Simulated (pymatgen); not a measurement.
# Reading strain from powder lines: NH₇F₄

NH₇F₄, trigonal, space group R3c (No. 161), with a = 7.721 Å and c = 12.212 Å. Kinematic patterns for Cu Kα radiation (1.5418 Å), computed for this cell and for copies with all axes scaled by −2.0 % and −1.0 %.

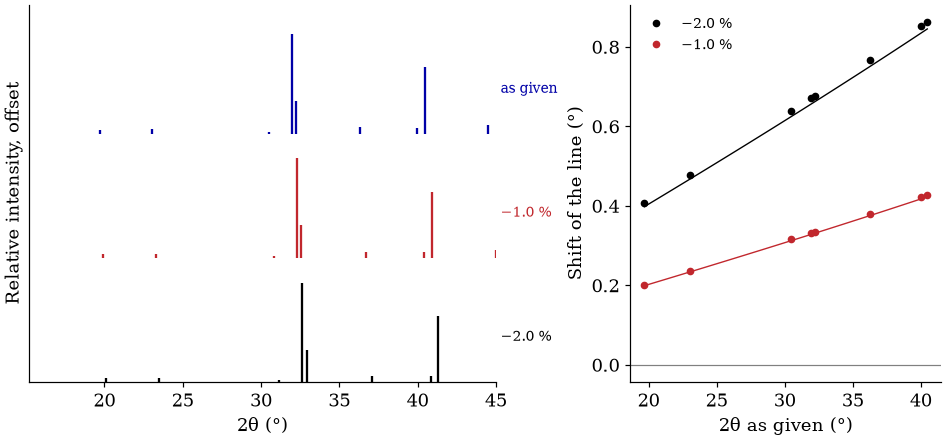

When every axis shrinks by 2.0 %, (012) at 19.69° moves by 0.41° and (300) at 40.47° by 0.86°. Differentiating Bragg's law gives Δ(2θ) = −2 tan θ · Δd/d (the curves on the right), so the same strain shifts lines at high angles most. That's why lattice constants are best taken from them.

Wall times of the underlying runs (pymatgen, X-ray powder pattern, H7NF4): 3 runs, 1.4 s each, on 1 thread of Arm Neoverse V1, shared host.
